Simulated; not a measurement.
**Geometry relaxation, with input and output: LuTi9O20 (charge −1) (part 1 of 3)**

LuTi9O20 (defect cell, 30 atoms in the cell, total charge −1), computed with DFT PBEsol, scalar-relativistic, plane waves, PAW, no spin polarisation.

The structure derives from a Materials Project entry. It belongs to a series of runs on one base structure; here: Lu_Ti, charge -1, atoms relaxed at the host's cell. Figures and captions count atoms from 1; the log counts them from 0 in places.

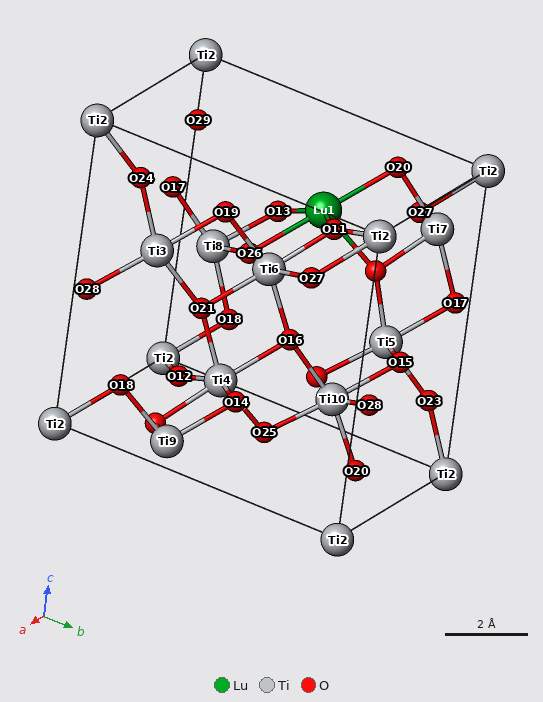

Fig. 1: The structure as given in the input (ball-and-stick view of the cell of the calculation, seen slightly off an axis; atoms are numbered from 1 in the order of the input). An atom can appear more than once, as a periodic image. Near neighbours in the periodic cell (some may lie outside the picture): Lu has 6 O at 2.08 to 2.19 Å; Ti has 6 O at 1.86 to 2.04 Å; O has 1 Lu at 2.08 to 2.19 Å and 2 Ti at 1.86 to 1.92 Å; O has 3 Ti at 1.88 to 2.04 Å.

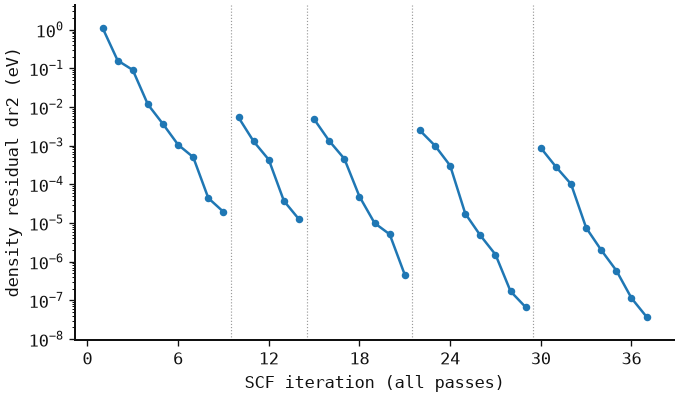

Fig. 2: Convergence of the self-consistent field: density residual dr2 against the SCF iteration. The dotted lines part the SCF passes of the relaxation: geometry steps, rejected trials and re-solves on a re-selected basis. The 5 passes take 5 to 9 iterations each, 37 in all.

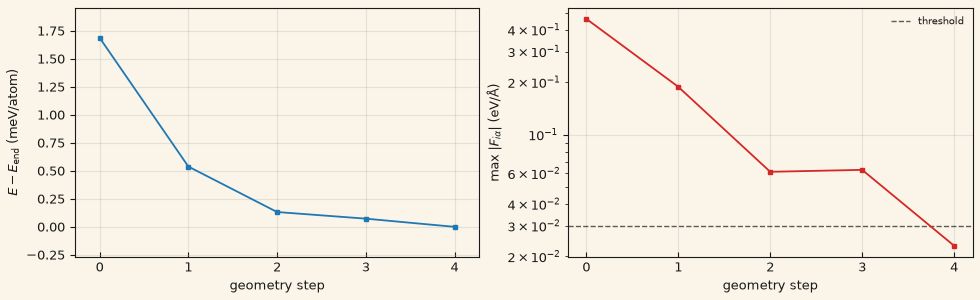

Fig. 3: Progress of the relaxation, step by step (the first geometry is step 0 here and step 1 in the log).

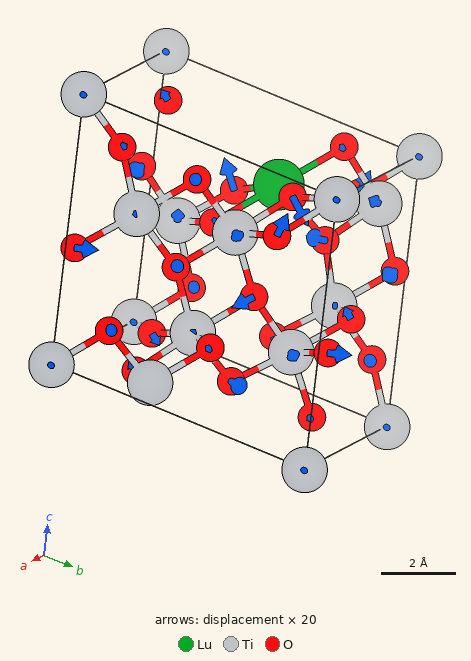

Fig. 4: The starting structure with the displacements as blue arrows, magnified 20 times (ball-and-stick view of the cell of the calculation, seen slightly off an axis). The largest moves, 0.050 Å, are those of O11, O13, O22 and O25. By element the largest moves are O 0.050 Å, Ti 0.021 Å. Lu stays in place. The cell doesn't change. Among the contacts that change: Ti2–O27 2.041 → 2.005 Å, Ti10–O30 1.929 → 1.943 Å, Lu1–O20 2.189 → 2.179 Å, Ti9–O14 2.019 → 2.009 Å. Over 4 geometry steps the energy falls by 1.7 meV per atom. The largest force component goes from 0.46 to 0.023 eV/Å. (Atoms are counted from 1 in the order of the input.)

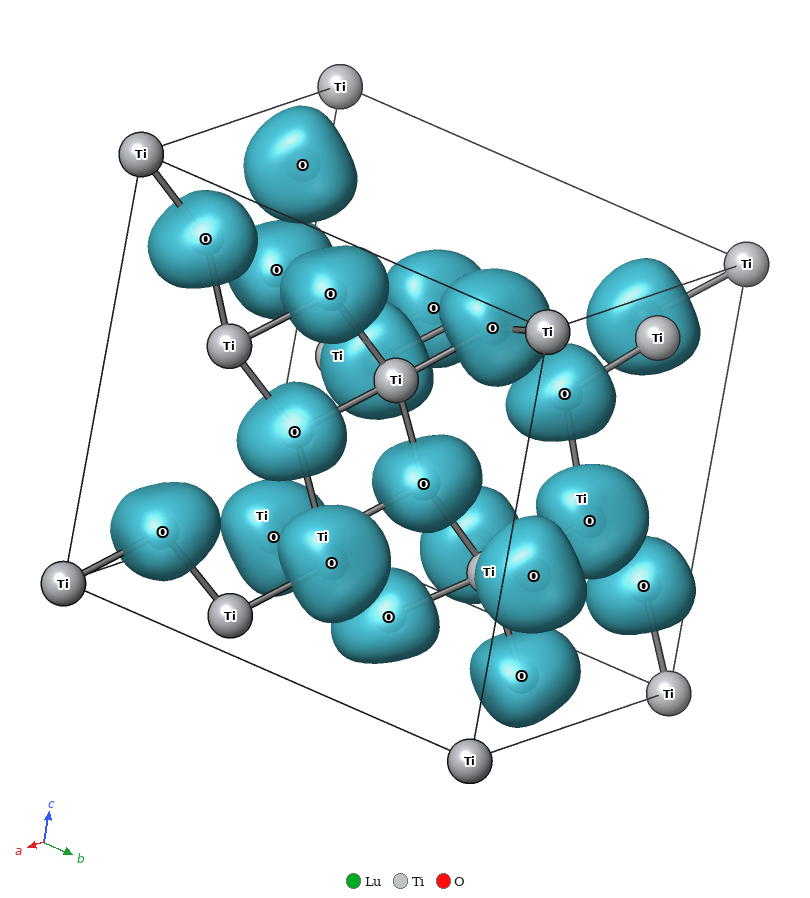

Fig. 5: Isosurface of the ELF at 0.6 (cyan), seen slightly off an axis. Core shells and regions of very low density are left out. Sticks mark near contacts. The outline is the calculation cell. Profiles from the grid: Ti–O (1.86 Å): the ELF is about 0.25 at the midpoint. Lu–O (2.07 Å): the ELF peaks at about 0.85 in the valence shell of O, 0.6 Å from its nucleus, and drops to about 0.15 between the two atoms. In a PAW calculation such maps are meaningful between the atoms, not at the nuclei.

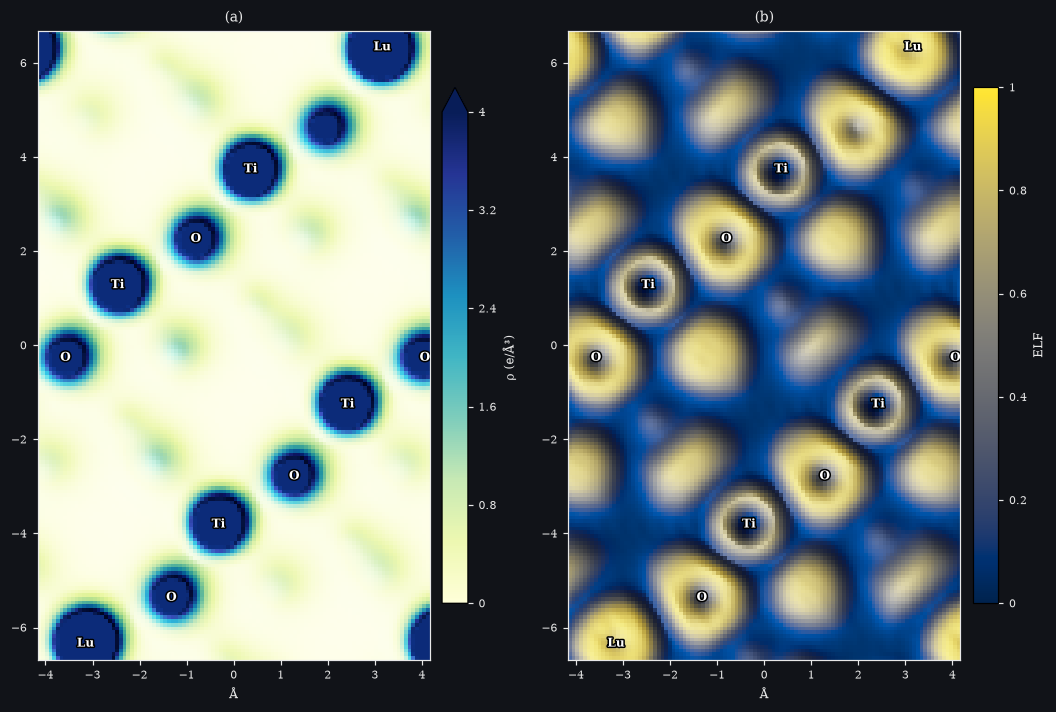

Fig. 6: (a) valence pseudo-density; (b) electron localisation function on the (110) plane of the calculation cell. Atoms in the plane: Lu, Ti and O. Ti–O (1.86 Å): ρ at the midpoint is about 0.91 e/Å³; the ELF is about 0.25 at the midpoint. Lu–O (2.07 Å): ρ at the midpoint is about 0.71 e/Å³; the ELF peaks at about 0.85 in the valence shell of O, 0.6 Å from its nucleus, and drops to about 0.15 between the two atoms. Ti–O (1.92 Å): ρ is about 0.76 e/Å³ halfway; the ELF is about 0.20 at the midpoint. Away from the nuclei the density in this plane falls to 0.02 e/Å³ at its lowest. The strong features right at Lu and Ti lie inside the PAW spheres (semicore, d or f shells) and say nothing about bonding.

The input and output of the run follow.

**The input**
```yaml
crystal:
  lattice:
    - [-5.6531885842, 1.8843961947, -4.7791519191]
    - [-1.8843961947, -5.6531885842, 4.7791519191]
    - [1.8843961947, 5.6531885842, 4.7791519191]
  atoms:
    - { symbol: Lu, position: [0.4, 0.6, 0.8] }
    - { symbol: Ti, position: [0.0044155442, 0.0012259689, -0.0025401196] }
    - { symbol: Ti, position: [0.7955844558, 0.1930443362, 0.5968104248] }
    - { symbol: Ti, position: [0.6037660886, 0.4025401196, 0.2069556638] }
    - { symbol: Ti, position: [0.1962339114, 0.8031895752, 0.3987740311] }
    - { symbol: Ti, position: [0.7045479232, 0.5463257649, 0.6504846847] }
    - { symbol: Ti, position: [0.3041589198, 0.9582221582, 0.8536742351] }
    - { symbol: Ti, position: [0.0954520768, 0.1459367615, 0.4417778418] }
    - { symbol: Ti, position: [0.9, 0.35, 0.05] }
    - { symbol: Ti, position: [0.4958410802, 0.7495153153, 0.2540632385] }
    - { symbol: O, position: [0.7265989485, 0.7525020788, 0.8658599523] }
    - { symbol: O, position: [0.303317025, 0.1606593826, 0.0639282625] }
    - { symbol: O, position: [0.0734010515, 0.3392610039, 0.6259031303] }
    - { symbol: O, position: [0.9, 0.5612180522, 0.2612180522] }
    - { symbol: O, position: [0.496682975, 0.9606112375, 0.4573423576] }
    - { symbol: O, position: [0.610955922, 0.6182535348, 0.4254471219] }
    - { symbol: O, position: [0.189044078, 0.0144911999, 0.6072976129] }
    - { symbol: O, position: [0.9858405988, 0.1972348558, 0.1961718745] }
    - { symbol: O, position: [0.8141594012, 0.4103312758, 0.8113942571] }
    - { symbol: O, position: [0.4, 0.8289925148, 0.0289925148] }
    - { symbol: O, position: [0.6967311201, 0.3360717375, 0.4393887625] }
    - { symbol: O, position: [0.3133578735, 0.7740968697, 0.6474979212] }
    - { symbol: O, position: [0.1032688799, 0.9426576424, 0.2393406174] }
    - { symbol: O, position: [0.9, 0.1387819478, 0.8387819478] }
    - { symbol: O, position: [0.4866421265, 0.5341400477, 0.0607389961] }
    - { symbol: O, position: [0.4, 0.3710074852, 0.5710074852] }
    - { symbol: O, position: [1.007193587, 0.7927023871, 0.7817464652] }
    - { symbol: O, position: [0.792806413, 0.9745528781, 0.3855088001] }
    - { symbol: O, position: [0.6010629813, 0.2038281255, 0.9896687242] }
    - { symbol: O, position: [0.1989370187, 0.5886057429, 0.2027651442] }
  host:
    lattice:
      - [-1.8843961947, 1.8843961947, 4.7791519191]
      - [1.8843961947, -1.8843961947, 4.7791519191]
      - [1.8843961947, 1.8843961947, -4.7791519191]
    atoms:
      - { symbol: Ti, position: [0.0, 0.0, 0.0] }
      - { symbol: Ti, position: [0.75, 0.25, 0.5] }
      - { symbol: O, position: [0.9574304757, 0.4574304757, 0.5] }
      - { symbol: O, position: [0.2074304757, 0.2074304757, 0.0] }
      - { symbol: O, position: [0.5425695243, 0.0425695243, 0.5] }
      - { symbol: O, position: [0.7925695243, 0.7925695243, 0.0] }
total_charge: -1
basis:
  ecutwfc: 420
  xc_grid: 2
kpoints:
  mp_grid: { grid: [2, 2, 2], shift: [0.5, 0.5, 0.5] }
hamiltonian:
  xc: pbesol
scf:
  occupations: { method: gaussian, width: 0.02 }
output:
  forces: true
  stress: false
  eigenvalues: true
  charged_corrections:
    defect_position: [0.4, 0.6, 0.8]
    epsilon: [[61.3778, 0.0, 0.0], [0.0, 61.3778, 0.0], [0.0, 0.0, 29.3022]]
  write_density: true
  write_potential: true
  elf: true
  volumetric_format: npy
relax:
  adjacent_minimum: "off"
  f_tol: 0.03
  max_steps: 40
```

Launch command:
```bash
dft run input.yaml --threads 8 --pin off --max-ram 16384MiB --backend cpu --events-out ev --progress --plain --runs-dir out
```

**Output**
```
Engine: dft, aarch64-unknown-linux-gnu
Pseudopotentials: kind: paw
Pseudopotential: Lu, paw, valence charge 25, recommended cutoff 420 eV (normal), Lu.paw
Pseudopotential: Ti, paw, valence charge 12, recommended cutoff 420 eV (normal), Ti.paw
Pseudopotential: O, paw, valence charge 6, recommended cutoff 420 eV (normal), O.paw
Functional definition: PBEsol
  exchange = pbesol_x
  correlation = pbesol_c
Crystal: 30 atoms, lattice volume = 339.410 Å³
Basis set: ecut = 420 eV, 6639 PW (Γ), exchange–correlation on 108×108×108 points (8 copies of the dense FFT grid, shifted against one another)
Bands: 157, of which v1, the nominal top of the filled ones, is band 127 counted from 1 (126 counted from 0)
Symmetry: 4 space group operations
Space group: I-4 (ITA 82), of the structure as read, at distance tolerance 7.0e-5 Å
k-points: 3 of 8 (time reversal used)
Non-local potential: Lu, projectors of the file, l = 0: 3, l = 1: 2, l = 2: 2, l = 3: 3
Non-local potential: Ti, projectors of the file, l = 0: 3, l = 1: 2, l = 2: 3, l = 3: 1
Non-local potential: O, projectors of the file, l = 0: 2, l = 1: 2, l = 2: 1
PAW form: soft (Blöchl's): semilocal exchange-correlation on the pseudo side does not see the compensation charge
PAW frozen core: Lu, regenerated for the run's functional, and the local potential with it (the file was generated under x = pbe(κ = 0.804, μ = 0.2195149727645171), c = pbe(β = 0.06672455060314922))
PAW frozen core: Ti, regenerated for the run's functional, and the local potential with it (the file was generated under x = pbe(κ = 0.804, μ = 0.2195149727645171), c = pbe(β = 0.06672455060314922))
PAW frozen core: O, regenerated for the run's functional, and the local potential with it (the file was generated under x = pbe(κ = 0.804, μ = 0.2195149727645171), c = pbe(β = 0.06672455060314922))
PAW one-centre angular grid: Lu, 590 points (default); XC on 64 Gauss nodes
PAW one-centre angular grid: Ti, 590 points (default); XC on 64 Gauss nodes
PAW one-centre angular grid: O, 110 points (default); XC on 64 Gauss nodes
Initial density: superposition of atomic densities (neutral atoms scaled as one to the charged cell's electrons: chi_scale 0, normalization atom), corrected by the library's trained network
Initial wavefunctions: pseudopotential atomic-orbital guess
Functional: x = pbesol(κ = 0.804, μ = 0.12345679012345678), c = pbesol(β = 0.046)
SCF iter   1: F=—  HF=-48126.584586 eV  |F-HF|=—  |Δ(HF+E_count)|=         —  Δρ=2.05e-2  dr2=1.12e0  ethr=1.77e-3  ⟨swp⟩=6.0  Hψ=2066  notcnv=0  defer=8
preconditioner: auto → Resta (q_TF=auto, 2.600 Å⁻¹)  ε∞=8.2  [insulator: Δε(μ)=1.906 eV  Ē_g=10.080 eV  σ=0.020 eV  W_gap=1.00  n_scr=102 (ndim 8)  ℏωp=27.0 eV  f_vac=0.107  D(μ)=0.00/eV (n_scr^D=0)  ε∞_Penn≈8.2]
SCF iter   2: F=—  HF=-48126.270517 eV  |F-HF|=—  |Δ(HF+E_count)|=   3.14e-1  Δρ=6.55e-3  dr2=1.60e-1  ethr=4.43e-4  ⟨swp⟩=3.0  Hψ=920  notcnv=0  defer=76
SCF iter   3: F=—  HF=-48126.216753 eV  |F-HF|=—  |Δ(HF+E_count)|=   5.38e-2  Δρ=4.58e-3  dr2=9.10e-2  ethr=6.30e-5  ⟨swp⟩=4.7  Hψ=931  notcnv=0  defer=76
SCF iter   4: F=—  HF=-48126.186937 eV  |F-HF|=—  |Δ(HF+E_count)|=   2.98e-2  Δρ=1.51e-3  dr2=1.17e-2  ethr=3.58e-5  ⟨swp⟩=3.3  Hψ=1104  notcnv=0  defer=76
SCF iter   5: F=—  HF=-48126.188525 eV  |F-HF|=—  |Δ(HF+E_count)|=   1.59e-3  Δρ=9.40e-4  dr2=3.64e-3  ethr=4.62e-6  ⟨swp⟩=2.3  Hψ=871  notcnv=0  defer=76
SCF iter   6: F=—  HF=-48126.189380 eV  |F-HF|=—  |Δ(HF+E_count)|=   8.55e-4  Δρ=5.86e-4  dr2=1.06e-3  ethr=1.43e-6  ⟨swp⟩=2.7  Hψ=761  notcnv=0  defer=76
SCF iter   7: F=—  HF=-48126.189459 eV  |F-HF|=—  |Δ(HF+E_count)|=   7.93e-5  Δρ=3.90e-4  dr2=5.06e-4  ethr=4.18e-7  ⟨swp⟩=2.7  Hψ=751  notcnv=0  defer=76
SCF iter   8: F=—  HF=-48126.189419 eV  |F-HF|=—  |Δ(HF+E_count)|=   4.04e-5  Δρ=1.01e-4  dr2=4.41e-5  ethr=1.99e-7  ⟨swp⟩=2.0  Hψ=674  notcnv=0  defer=76
SCF iter   9: F=-48126.189469 eV  HF=-48126.189480 eV  |F-HF|=1.09e-5  |Δ(HF+E_count)|=   6.06e-5  Δρ=7.60e-5  dr2=1.95e-5  ethr=8.86e-9  ⟨swp⟩=20.3  Hψ=6366  notcnv=0
SCF 1 converged in 9 iterations: F = -48126.189469 eV  dr2 = 1.95e-5
  greatest PAW one-centre occupation: 0.999 electrons in one spin orbital (limit 2), on the Ti atom at site 9 (counted from 0), in its partial waves of l = 0
relax step   1: F+E_penalty+E_count = -48126.18946871 eV  Δ(F+E_penalty+E_count) = +0.000e0 eV  max|allowed force component| = 4.621e-1 eV/Å  Δτ_max = 0.0000 Å  (9 SCF iters, dr2 threshold 2.25e-5 eV, accepted)
Initial density: handed on by an earlier stage of this run
Initial wavefunctions: those handed on with the density
iter 1 solved again at ethr=2.07e-6 eV; its pass at ethr=3.10e-3 eV (dr2=5.25e-3 eV) is discarded
```

Cost: the PBEsol relaxation behind this (30 atoms in its input) took 30 s of wall time on 8 threads of Arm Neoverse V1, with a peak memory of 1.1 GiB. The machine was shared, so the time is rough. The program was a development build.
